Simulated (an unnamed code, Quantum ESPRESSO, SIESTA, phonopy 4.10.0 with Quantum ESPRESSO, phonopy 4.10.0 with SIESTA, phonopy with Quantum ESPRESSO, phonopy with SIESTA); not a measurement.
# LiH (Fm-3m): bases and programs for finite displacements

How far do programs and bases agree on the phonons of LiH (Fm-3m)?

Calculated with Quantum ESPRESSO 7.5; DFT PBE, scalar-relativistic, plane waves, JTH PAW pseudopotentials (first level).

The database entry behind the starting cell differs from later determinations by our own check (the deuteride, about 0.2 % short), so it need not match the best structure at ambient conditions.

## 1. The starting structure

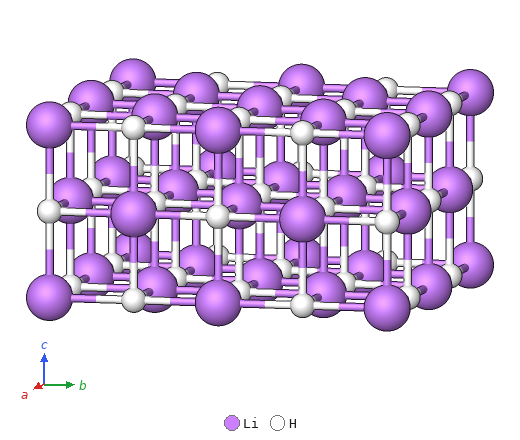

The cell as given, slightly off an axis (lithium purple, hydrogen white). 2×2×1 cells are drawn. This picture shows the conventional cell, with its axes. Some periodic images of atoms are drawn too.

## 2. A probe with smearing

A cheap run with smearing and empty bands tells whether the crystal has a gap, which sets the smearing width and the k meshes later on.

This step: DFT PBE, scalar-relativistic, plane waves, PAW; PAW set soft_1 (unnamed code).

File input.yaml:

```yaml
crystal:
  lattice:
    - [-2.03675, 0.0, 2.03675]
    - [0.0, 2.03675, 2.03675]
    - [-2.03675, 2.03675, 0.0]
  atoms:
    - { symbol: Li, position: [0.0, 0.0, 0.0] }
    - { symbol: H, position: [0.5, 0.5, 0.5] }
kpoints:
  mp_grid: { grid: [8, 8, 8] }
hamiltonian:
  xc: pbe
  pseudopotentials: { kind: paw, paw: { folder: soft_1 } }
scf:
  occupations: { method: gaussian, width: 0.1 }
output:
  forces: true
  stress: true
  eigenvalues: true
```

Started as:

```sh
dft run input.yaml --threads 4 --pin off --max-ram 9216MiB --backend cpu --events-out ev --progress --plain --runs-dir out
```

Numbers of over 12 decimals in the logs are rounded to 6 here.

Log:

```text
Engine: dft, aarch64-unknown-linux-gnu
Pseudopotentials: kind: paw
Pseudopotential: Li, paw, valence charge 3, recommended cutoff 420 eV (normal), soft_1/Li.paw
Pseudopotential: H, paw, valence charge 1, recommended cutoff 420 eV (normal), soft_1/H.paw
Functional definition: PBE
  parameter kappa = 0.804
  parameter beta = 0.066725
  exchange = pbe_x(kappa = kappa, mu = beta*pi^2/3)
  correlation = pbe_c(beta = beta)
Crystal: 2 atoms, lattice volume = 16.898 Å³
Basis set: ecut = 420 eV, 331 PW (Γ), exchange–correlation on 40×40×40 points (8 copies of the dense FFT grid, shifted against one another)
Bands: 6, of which v1, the nominal top of the filled ones, is band 2 counted from 1 (1 counted from 0)
Symmetry: 48 space group operations
Space group: Fm-3m (ITA 225), of the structure as read, at distance tolerance 2.6e-5 Å
k-points: 29 of 512
Non-local potential: Li, projectors of the file, l = 0: 3, l = 1: 2, l = 2: 1
[...]
E_vpaw       = -18.335262  (= ΣTr[D̂ρ^β])
  E_aug_tail   = -0.000530  (compensation charges beyond the density's cutoff)
  E_ewald      = -92.592916
  E_smearing   = -0.000000  (= −TS)
  E_closure    = 0.000000  (closes the sum)
  Σ components = -221.387978   (vs F -221.387978, Δ=0.00e0)
--- Forces (eV/Å), atoms counted from 1 ---
  atom   1  Li     0.00000000     0.00000000    -0.00000000
  atom   2  H     -0.00000000    -0.00000000     0.00000000
  max |Σ_I F_I| component: 6.81e-31 eV/Å
--- Stress (GPa, compression-positive) ---
       -1.638115      -0.000000       0.000000
        0.000000      -1.638115       0.000000
       -0.000000       0.000000      -1.638115
  P = ⅓ Tr σ = -1.6381 GPa (-16.381 kbar)
--- Band table (eV; the first three rows and the last of 29) ---
  k-point 0: bands = ["-43.8594", "-4.7962", "15.9396", "17.8579", "17.8579", "17.8579"]
  k-point 1: bands = ["-43.8538", "-4.5248", "13.8899", "16.5159", "17.3327", "17.3327"]
  k-point 2: bands = ["-43.8402", "-3.7465", "9.9212", "15.0569", "16.6655", "16.6655"]
  k-point 28: bands = ["-43.8089", "0.2590", "5.6949", "5.6949", "11.8614", "17.5766"]
[key lines of the parts left out:]
SCF converged after 6 iterations
Free energy (F): -221.387978 eV
Fermi energy:    1.972850 eV
```

Wall time 0.25 s (4 threads of Arm Neoverse V1, shared host); peak memory 0.23 GiB; 0.58 s of CPU time.

Worked out from the results:

```
pressure          : -1.638 GPa
gap on the k-mesh : 3.018 eV
volume per atom   : 8.449 Å³
```

A gap of 3.0 eV opens on this mesh, so the crystal is taken as an insulator; the start stands at -1.6 GPa.

## 3. The level's own cell, Quantum ESPRESSO PBE

A level has its own equilibrium cell, which is sought here; levels that aren't relaxed below take the first one's cell. Plane waves with JTH PAW potentials: the basis doesn't move with the atoms and converges with the cutoff.

This step: DFT PBE, scalar-relativistic, plane waves, JTH PAW pseudopotentials (Quantum ESPRESSO 7.5).

File relax.py:

```python
import os
import numpy as np
from ase.io import read, write
from ase.calculators.espresso import Espresso, EspressoProfile
from ase.constraints import FixSymmetry
from ase.optimize import BFGS
from ase.filters import FrechetCellFilter

def calculator(label):
    return Espresso(profile=EspressoProfile(command='mpirun -n 4 pw.x -nk 4', pseudo_dir=os.path.abspath('pseudo')), directory=label,
                    pseudopotentials={'Li': 'Li.upf', 'H': 'H.upf'}, kpts=(8, 8, 8),
                    input_data=dict(ecutwfc=68.0, ecutrho=340.0, occupations='smearing', smearing='gaussian', degauss=0.002, conv_thr=1e-10,
                                    mixing_beta=0.7, electron_maxstep=200, tprnfor=True, tstress=True))

atoms = read('POSCAR')
atoms.set_constraint(FixSymmetry(atoms, symprec=1e-3))
atoms.calc = calculator('relax')
opt = BFGS(FrechetCellFilter(atoms), trajectory='relax.traj')
if not opt.run(fmax=0.002, steps=80):
    raise RuntimeError('relaxation not converged')
print('cell', atoms.cell.cellpar().round(4), 'volume per atom', round(atoms.get_volume() / len(atoms), 4))
```

File POSCAR:

```
Li H 
 1.0000000000000000
    -2.0367500000000001    0.0000000000000000    2.0367500000000001
     0.0000000000000000    2.0367500000000001    2.0367500000000001
    -2.0367500000000001    2.0367500000000001    0.0000000000000000
 Li  H  
   1   1
Direct
 -0.0000000000000000  0.0000000000000000 -0.0000000000000000
  0.5000000000000000  0.5000000000000000  0.5000000000000000
```

Started as:

```sh
python relax.py
```

Log:

```text
[clock times left out]
Step          Energy          fmax
BFGS:    0     -221.381885        0.081114
BFGS:    1     -221.382160        0.078116
BFGS:    2     -221.385594        0.002361
BFGS:    3     -221.385598        0.000074
cell [ 2.8369  2.8369  2.8369 60.     60.     60.    ] volume per atom 8.0718
```

Relaxation path:

```csv
step,energy less that of the first step (eV),volume (Å³)
1,0.0000,16.90
2,-0.0003,16.87
3,-0.0037,16.12
4,-0.0037,16.14
```

```csv
"conventional cell, symmetrised",before,after,change
a (Å),4.074,4.012,-1.5 %
b (Å),4.074,4.012,-1.5 %
c (Å),4.074,4.012,-1.5 %
volume (Å³/atom),8.45,8.07,-4.5 %
```

Final coordinates:

```cif
data_structure
_symmetry_space_group_name_H-M 'P 1'
_symmetry_Int_Tables_number 1
_cell_length_a 2.8369
_cell_length_b 2.8369
_cell_length_c 2.8369
_cell_angle_alpha 60.000
_cell_angle_beta 60.000
_cell_angle_gamma 60.000
_cell_volume 16.14
loop_
_atom_site_label
_atom_site_type_symbol
_atom_site_fract_x
_atom_site_fract_y
_atom_site_fract_z
_atom_site_occupancy
Li1 Li 0.00000 0.00000 0.00000 1
H2 H 0.50000 0.50000 0.50000 1
```

Worked out from the results:

| Item | Value |
| --- | --- |
| volume per atom | 8.072 Å³ |

The cutoff is raised for this step, since the stress converges more slowly than the forces and a low one would shrink the cell.

## 4. Displaced cells, Quantum ESPRESSO PBE (own cell)

Moving one atom of a 2×2×2 supercell by 0.02 Å and reading all forces gives a row of force constants; symmetry keeps the number of cells small.

File forces.py:

```python
import os
import numpy as np
from ase.io import read, write
from ase.calculators.espresso import Espresso, EspressoProfile
from glob import glob

def calculator(label):
    return Espresso(profile=EspressoProfile(command='mpirun -n 4 pw.x -nk 4', pseudo_dir=os.path.abspath('pseudo')), directory=label,
                    pseudopotentials={'Li': 'Li.upf', 'H': 'H.upf'}, kpts=(4, 4, 4),
                    input_data=dict(ecutwfc=50.0, ecutrho=250.0, occupations='smearing', smearing='gaussian', degauss=0.002, conv_thr=1e-10,
                                    mixing_beta=0.7, electron_maxstep=200, tprnfor=True, tstress=False))

forces = []
for name in sorted(glob('POSCAR-*')):
    atoms = read(name, format='vasp')
    atoms.calc = calculator(name.replace('POSCAR', 'disp'))
    forces.append(atoms.get_forces())
    print(name, 'energy', round(atoms.get_potential_energy(), 6), 'eV  largest force', round(float(abs(forces[-1]).max()), 5), 'eV/A', flush=True)
np.save('forces.npy', np.array(forces))
```

File POSCAR:

```
Li H 
 1.0000000000000000
    -2.0059641000000004    0.0000000000000000    2.0059641000000008
     0.0000000000000000    2.0059641000000012    2.0059641000000008
    -2.0059641000000004    2.0059641000000012    0.0000000000000000
 Li  H  
   1   1
Direct
  0.0000000000000000  0.0000000000000000 -0.0000000000000000
  0.5000000000000000  0.5000000000000000  0.5000000000000000
```

File displace.py:

```python
import phonopy
from phonopy.interface.calculator import read_crystal_structure, write_supercells_with_displacements

cell, info = read_crystal_structure('POSCAR', interface_mode='vasp')
ph = phonopy.Phonopy(cell, supercell_matrix=[2, 2, 2], primitive_matrix='P')
ph.generate_displacements(distance=0.02)
write_supercells_with_displacements('vasp', ph.supercell, ph.supercells_with_displacements)
ph.save('phonopy_disp.yaml')
print(len(ph.supercells_with_displacements), 'displaced supercells of', len(ph.supercell), 'atoms')
```

Started as:

```sh
python displace.py
python forces.py
```

Log:

```text
POSCAR-001 energy -1771.04964 eV  largest force 0.04355 eV/A
POSCAR-002 energy -1771.04972 eV  largest force 0.0378 eV/A
```

The largest force components lie between 0.038 and 0.044 eV/Å. The forces are taken at 50 Ry, well under the cutoff of the relaxation, so they carry a larger basis error.

## 5. From forces to phonons, Quantum ESPRESSO PBE (own cell)

Forces over shifts give the constants, symmetry fills in the rest, and the drift of the forces is removed so that the acoustic modes vanish at Γ. Only wavevectors that fit the supercell are exact.

File phonons.py:

```python
import numpy as np
import phonopy

ph = phonopy.load('phonopy_disp.yaml', produce_fc=False, is_nac=False)
f = np.load('forces.npy')
ph.forces = f - f.mean(axis=1, keepdims=True)
ph.produce_force_constants()
ph.symmetrize_force_constants()
ph.run_mesh([2, 2, 2], is_gamma_center=True)
for q, w, x in zip(ph.mesh.qpoints, ph.mesh.weights, ph.mesh.frequencies):
    print('q', np.round(q, 4), 'weight', w, 'THz', np.round(x, 3))
ph.run_mesh([15, 15, 15], is_gamma_center=True)
ph.run_thermal_properties(temperatures=[100, 300], cutoff_frequency=0.05)
for t, F, S, C in zip(*ph.thermal_properties.thermal_properties):
    print(f'T {t:.0f} K  F {F:.3f} kJ/mol  S {S:.3f} J/K/mol  Cv {C:.3f} J/K/mol')
```

Started as:

```sh
python phonons.py
```

Log:

```text
q [0. 0. 0.] weight 1 THz [ 0.     0.     0.    17.374 17.374 17.374]
q [-0.5  0.   0. ] weight 4 THz [ 8.059  8.059 15.556 23.038 23.038 31.881]
q [-0.5 -0.5  0. ] weight 3 THz [ 9.319  9.319 12.324 24.516 24.516 30.897]
T 100 K  F 21.042 kJ/mol  S 1.981 J/K/mol  Cv 5.901 J/K/mol
T 300 K  F 19.001 kJ/mol  S 19.326 J/K/mol  Cv 27.755 J/K/mol
```

Worked out from the results:

```yaml
share_of_modes_beyond_3i_cm_minus1_on_the_dense_interpolated_mesh: 0
lowest_frequency_on_the_path: 0 cm⁻¹
highest_optical_zone_centre_mode_no_lo_to_term: 579.5 cm⁻¹
lowest_optical_zone_centre_mode: 579.5 cm⁻¹
lowest_mode_on_the_q_mesh_acoustic_ones_at_the_zone_centre_apart: 268.8 cm⁻¹
```

No LO-TO term; unit eigenvectors of the mass-weighted matrix. The modes at Γ (shares of kinetic energy by element, %):

```csv
mode,frequency (cm⁻¹),symmetry,Li %,H %
1,0.0,T1u,87,13
2,0.0,T1u,87,13
3,0.0,T1u,87,13
4,579.5,T1u,13,87
5,579.5,T1u,13,87
6,579.5,T1u,13,87
```

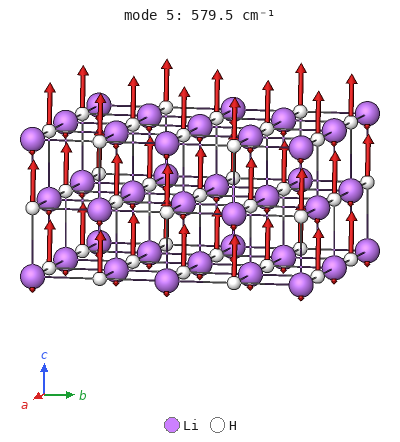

Displacement patterns of mode 5 at Γ; arrows are exaggerated. 2×2×1 conventional cells are drawn. Some periodic images of atoms are drawn too.

Frequencies (cm⁻¹) at each irreducible wavevector; negative means imaginary. Frequencies by wavevector:

```csv
q (fractions),star,mode 1,mode 2,mode 3,mode 4,mode 5,mode 6
0 0 0,1,0,0,0,579.5,579.5,579.5
-0.5 0 0,4,268.8,268.8,518.9,768.5,768.5,1063
-0.5 -0.5 0,3,310.8,310.8,411.1,817.8,817.8,1031
```

Phonopy, no LO-TO term. The phonon branches at the labelled points (cm⁻¹):

```csv
point,branch 1,branch 2,branch 3,branch 4,branch 5,branch 6
Γ,0,0,0,580,580,580
X,311,311,411,818,818,1031
U,292,389,402,807,911,989
jump to K,292,389,402,807,911,989
Γ,0,0,0,580,580,580
L,269,269,519,768,768,1063
W,333,384,384,836,946,946
X,311,311,411,818,818,1031
```

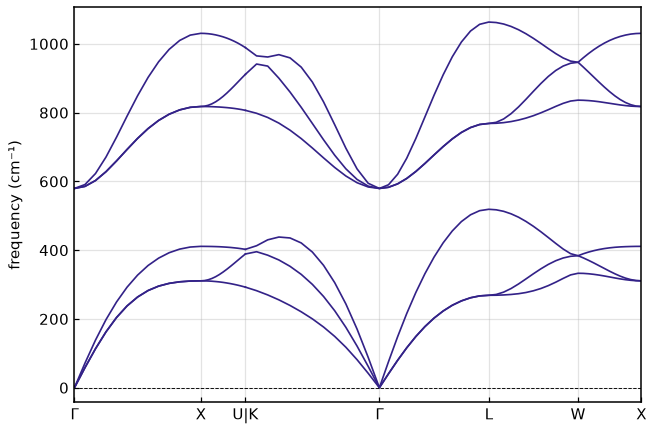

Phonon branches along the path.

The phonon density of states has structure finer than the step of the table below, so its rows give means over 100 cm⁻¹, whole bins alone (the curve runs from -10 to 1103 cm⁻¹). Peaks (cm⁻¹: height): H 802.1: 0.0159, 991.1: 0.0119; Li 298.0: 0.0184, 410.0: 0.0126.

Phonopy on the run's constants, 21x21x21 mesh, Gaussian sigma 8.0 cm-1. Phonon density of states against wavenumber; means over each step; values in 1/cm⁻¹/cell:

```csv
wavenumber (cm⁻¹),H,Li
100,4.6e-5,4.4e-4
200,1.3e-4,0.00365
300,9.5e-5,0.0142
400,3.3e-5,0.00885
500,2.8e-6,0.00256
600,8.2e-4,7.5e-5
700,0.00423,1.3e-4
800,0.0120,6.8e-5
900,0.00534,2.2e-5
1000,0.00710,1.4e-5
```

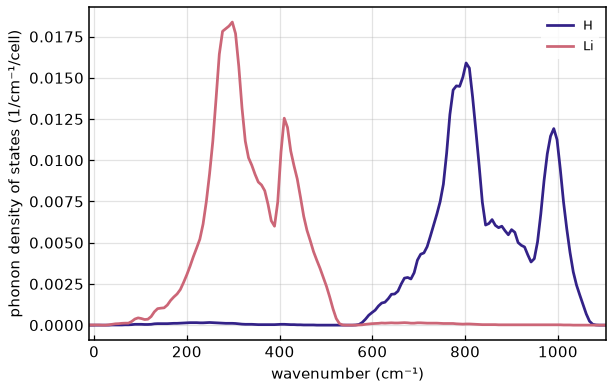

Phonon density of states against wavenumber.

The lowest mode on the 2×2×2 mesh, acoustic ones at Γ apart, lies at 269 cm⁻¹.

## 6. Displaced cells, SIESTA PBE DZP

Strictly confined atomic orbitals (DZP) keep the basis small; forces then carry an error of the basis and a ripple from the real-space grid.

This step: DFT PBE, numerical atomic orbitals (DZP), PseudoDojo norm-conserving pseudopotentials converted to PSML (SIESTA 5.4.2).

File forces.py:

```python
import os
import numpy as np
from ase.io import read, write
from ase.units import Rydberg
from ase.calculators.siesta import Siesta
from ase.calculators.siesta.parameters import Species
from glob import glob

def calculator(label):
    return Siesta(label='siesta', directory=label, command='mpirun -n 4 siesta < PREFIX.fdf > PREFIX.out', xc='PBE', basis_set='DZP',
                  energy_shift=0.002 * Rydberg, mesh_cutoff=800 * Rydberg, spin='non-polarized', pseudo_path=os.path.abspath('pseudo'), symlink_pseudos=True,
                  species=[Species(symbol=e, basis_set='DZP', pseudopotential=e + '.psml') for e in ['Li', 'H']],
                  fdf_arguments={'kgrid.MonkhorstPack': ['4 0 0 0.0', '0 4 0 0.0', '0 0 4 0.0'], 'SCF.DM.Tolerance': 1e-6, 'MaxSCFIterations': 200, 'SCF.MustConverge': True,
                                 'ElectronicTemperature': '0.01 eV', 'SCF.Mixer.Weight': 0.2, 'SCF.Mixer.History': 8, 'Diag.ParallelOverK': True, 'PAO.Polarization.NonPerturbative': True,
                                 'Grid.CellSampling': ['0.5 0.5 0.0', '0.5 0.0 0.5', '0.0 0.5 0.5']})

forces = []
for name in sorted(glob('POSCAR-*')):
    atoms = read(name, format='vasp')
    atoms.calc = calculator(name.replace('POSCAR', 'disp'))
    forces.append(atoms.get_forces())
    print(name, 'energy', round(atoms.get_potential_energy(), 6), 'eV  largest force', round(float(abs(forces[-1]).max()), 5), 'eV/A', flush=True)
np.save('forces.npy', np.array(forces))
```

POSCAR is that of step 4.

displace.py is that of step 4.

Started as:

```sh
python displace.py
python forces.py
```

Log:

```text
POSCAR-001 energy -1701.121677 eV  largest force 0.04631 eV/A
POSCAR-002 energy -1701.121774 eV  largest force 0.0394 eV/A
```

Numbers from this step:

```
net force left over, by displaced cell : 6.00e-5, 3.00e-5 eV/Å
```

The largest force components lie between 0.039 and 0.046 eV/Å.

## 7. Force constants by phonopy, SIESTA PBE DZP

phonons.py is that of step 5.

Started as:

```sh
python phonons.py
```

Log:

```text
q [0. 0. 0.] weight 1 THz [-0.    -0.     0.    17.665 17.665 17.665]
q [-0.5  0.   0. ] weight 4 THz [ 8.241  8.241 15.839 23.248 23.248 32.702]
q [-0.5 -0.5  0. ] weight 3 THz [ 9.805  9.805 12.853 25.031 25.031 31.952]
T 100 K  F 21.541 kJ/mol  S 1.820 J/K/mol  Cv 5.505 J/K/mol
T 300 K  F 19.597 kJ/mol  S 18.588 J/K/mol  Cv 27.200 J/K/mol
```

Numbers from this step:

```
highest optical zone-centre mode (no LO-TO term)                   : 589.2 cm⁻¹
lowest optical zone-centre mode                                    : 589.2 cm⁻¹
lowest mode on the q mesh (acoustic ones at the zone centre apart) : 274.9 cm⁻¹
```

No LO-TO term; unit eigenvectors of the mass-weighted matrix. The modes at Γ (shares of kinetic energy by element, %):

```csv
mode,frequency (cm⁻¹),symmetry,Li %,H %
1,0.0,T1u,87,13
2,0.0,T1u,87,13
3,0.0,T1u,87,13
4,589.2,T1u,13,87
5,589.2,T1u,13,87
6,589.2,T1u,13,87
```

Frequencies (cm⁻¹) at each irreducible wavevector; negative means imaginary. Frequencies by wavevector:

```csv
q (fractions),star,mode 1,mode 2,mode 3,mode 4,mode 5,mode 6
0 0 0,1,0,0,0,589.2,589.2,589.2
-0.5 0 0,4,274.9,274.9,528.3,775.5,775.5,1091
-0.5 -0.5 0,3,327.1,327.1,428.7,835,835,1066
```

Phonopy, no LO-TO term. The phonon branches at the labelled points (cm⁻¹):

```csv
point,branch 1,branch 2,branch 3,branch 4,branch 5,branch 6
Γ,0,0,0,589,589,589
X,327,327,429,835,835,1066
U,306,402,418,821,933,1018
jump to K,306,402,418,821,933,1018
Γ,0,0,0,589,589,589
L,275,275,528,776,776,1091
W,345,399,399,852,971,971
X,327,327,429,835,835,1066
```

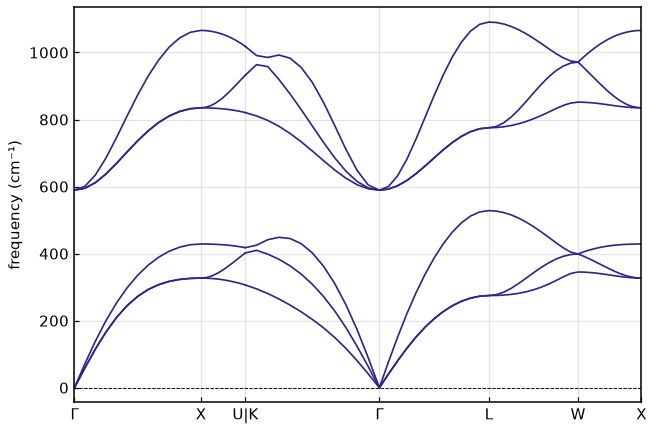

Phonon branches along the path.

The phonon density of states has structure finer than the step of the table below, so its rows give means over 100 cm⁻¹, whole bins alone (the curve runs from -10 to 1131 cm⁻¹). Peaks (cm⁻¹: height): H 815.4: 0.0143, 1016.4: 0.0110; Li 305.8: 0.0168, 427.8: 0.0134.

Phonopy on the run's constants, 21x21x21 mesh, Gaussian sigma 8.2 cm-1. Table of phonon density of states by wavenumber; means over each step; values in 1/cm⁻¹/cell:

```csv
wavenumber (cm⁻¹),H,Li
100,4.4e-5,4.2e-4
200,1.2e-4,0.00310
300,9.9e-5,0.0136
400,4.2e-5,0.00906
500,6.7e-6,0.00344
600,6.4e-4,6.2e-5
700,0.00365,1.3e-4
800,0.0117,7.4e-5
900,0.00547,2.3e-5
1000,0.00716,2.5e-5
```

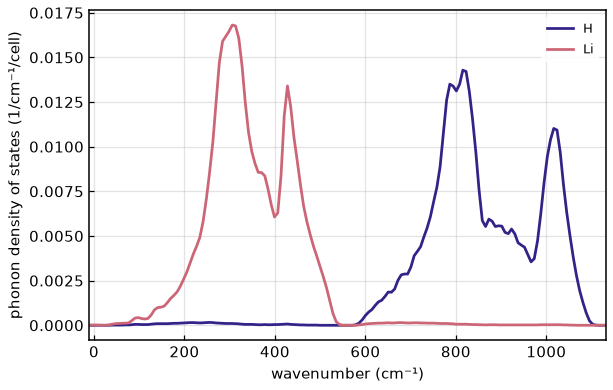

Phonon density of states against wavenumber.

The highest mode goes from 1063 cm⁻¹ in the first level to 1091 cm⁻¹ in the same cell.

## 8. Side by side: Quantum ESPRESSO PBE JTH PAW 50 (own cell) and SIESTA PBE DZP

Modes are matched by rank at each shared wavevector, so modes of unlike symmetry can be paired where their order differs.

The SIESTA run has an energy shift of 0.002 Ry.

Worked out from the results:

```
root-mean-square difference             : 16.25 cm⁻¹
largest difference                      : 35.2 cm⁻¹
root-mean-square difference on the path : 16.2 cm⁻¹
largest difference on the path          : 35.2 cm⁻¹
```

The 12 of 15 modes that differ most. Frequencies side by side:

```csv
q (reciprocal lattice),mode,Quantum ESPRESSO PBE JTH PAW 50 (own cell) (cm⁻¹),SIESTA PBE DZP (cm⁻¹)
0 0 0,4,579.5,589.2
0 0 0,5,579.5,589.2
0 0 0,6,579.5,589.2
-0.5 0 0,3,518.9,528.3
-0.5 0 0,4,768.5,775.5
-0.5 0 0,6,1063,1091
-0.5 -0.5 0,1,310.8,327.1
-0.5 -0.5 0,2,310.8,327.1
-0.5 -0.5 0,3,411.1,428.7
-0.5 -0.5 0,4,817.8,835
-0.5 -0.5 0,5,817.8,835
-0.5 -0.5 0,6,1031,1066
```

Lines: Quantum ESPRESSO PBE JTH PAW 50 (own cell). The phonon branches at the labelled points (cm⁻¹):

(Unchanged from step 5.)

The same for SIESTA PBE DZP:

(Unchanged from step 7.)

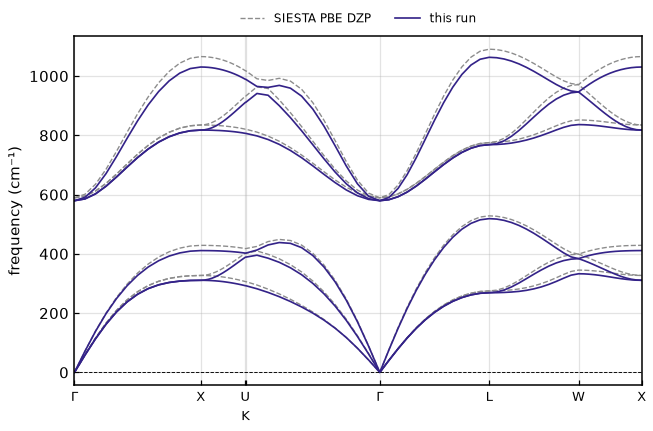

Phonon branches along the path; dashed: SIESTA PBE DZP.

Differences on the mesh leave out the acoustic modes at Γ and count each listed wavevector once.

The largest difference on the solved modes is 35.2 cm⁻¹, 3.3 % of the first level's highest frequency, between 1031 and 1066 cm⁻¹ as paired by rank.

(Part 1 of 2 ends here.)

[Host names and launcher messages were left out of these logs when they were recorded.]

[Logs are printed without paths, hosts, clocks, repeated set-up lines and the standing remarks that a program may print on its own settings, such as how far it seeks lower states.]

[Hosts, paths, dates, database ids (printed as entryN), source tags and the programs' standing remarks are cut or masked in the printed files.]
